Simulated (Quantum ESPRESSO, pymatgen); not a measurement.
# Lattice constants of TiPbO₃: measured and computed

TiPbO₃, tetragonal, space group P4mm (No. 99), a = 3.899 Å and c = 4.150 Å, as measured (doi:10.1107/S2052520616005114). The cell and the atoms were relaxed at zero pressure with six functionals in Quantum ESPRESSO.

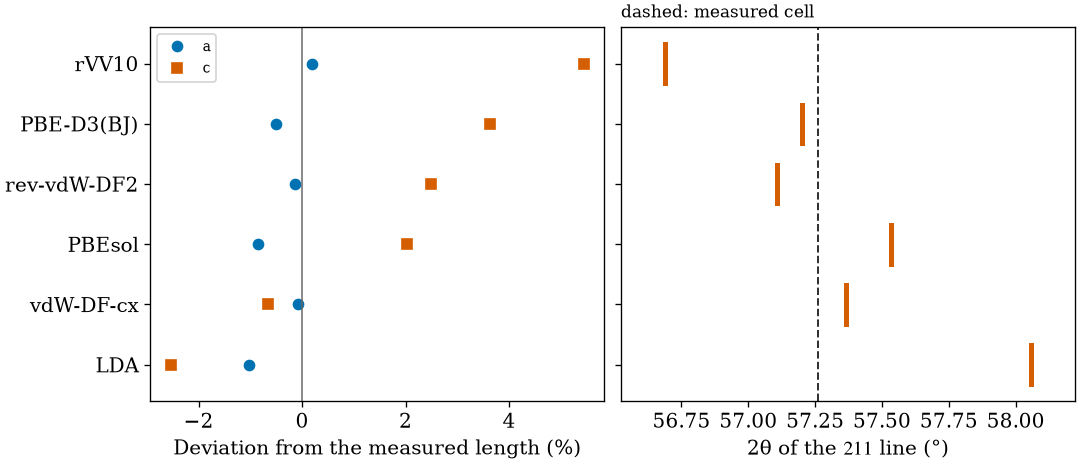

PBEsol comes closest to the measured volume (+0.3 %); LDA gives the smallest cell (−4.5 %) and rVV10 the largest (+5.8 %). In a powder pattern that matters: with Cu Kα₁ radiation (1.5406 Å) the (211) line stands at 57.26° for the measured cell and between 56.69° and 58.06° for the computed ones. The computed cells leave out thermal expansion and zero-point motion, which usually make a real cell slightly larger; it was measured at 298 K.

| functional | a (Å) | c (Å) | volume (%) |
| --- | --- | --- | --- |
| measured | 3.899 | 4.150 |  |
| LDA | 3.859 | 4.045 | −4.5 |
| vdW-DF-cx | 3.896 | 4.123 | −0.8 |
| PBEsol | 3.866 | 4.234 | +0.3 |
| rev-vdW-DF2 | 3.894 | 4.253 | +2.2 |
| PBE-D3(BJ) | 3.880 | 4.300 | +2.6 |
| rVV10 | 3.906 | 4.376 | +5.8 |

Run times and hardware (TiPbO3), on shared hosts:

| program | run | level | atoms | k-mesh | cutoff | hardware | wall time |
| --- | --- | --- | --- | --- | --- | --- | --- |
| pymatgen | X-ray powder pattern | – | – | – | – | 4 threads of Arm Neoverse V1 | 1.7 s |
| Quantum ESPRESSO's pw.x | cell relaxation | PBEsol | 5 | 7×7×7 | 544.2 eV | 4 MPI ranks of Arm Neoverse V1 | 2.4 min |
| Quantum ESPRESSO's pw.x | cell relaxation | LDA | 5 | 7×7×7 | 544.2 eV | 4 MPI ranks of Arm Neoverse V1 | 2 min |
| Quantum ESPRESSO's pw.x | cell relaxation | PBE-D3(BJ) | 5 | 7×7×7 | 544.2 eV | 4 MPI ranks of Arm Neoverse V1 | 2.4 min |
| Quantum ESPRESSO's pw.x | cell relaxation | vdW-DF-cx | 5 | 7×7×7 | 544.2 eV | 4 MPI ranks of Arm Neoverse V1 | 2.8 min |
| Quantum ESPRESSO's pw.x | cell relaxation | rVV10 | 5 | 7×7×7 | 544.2 eV | 4 MPI ranks of Arm Neoverse V1 | 2.8 min |
| Quantum ESPRESSO's pw.x | cell relaxation | rev-vdW-DF2 | 5 | 7×7×7 | 544.2 eV | 4 MPI ranks of Arm Neoverse V1 | 3 min |

[This study's Quantum ESPRESSO runs used version 7.5.]
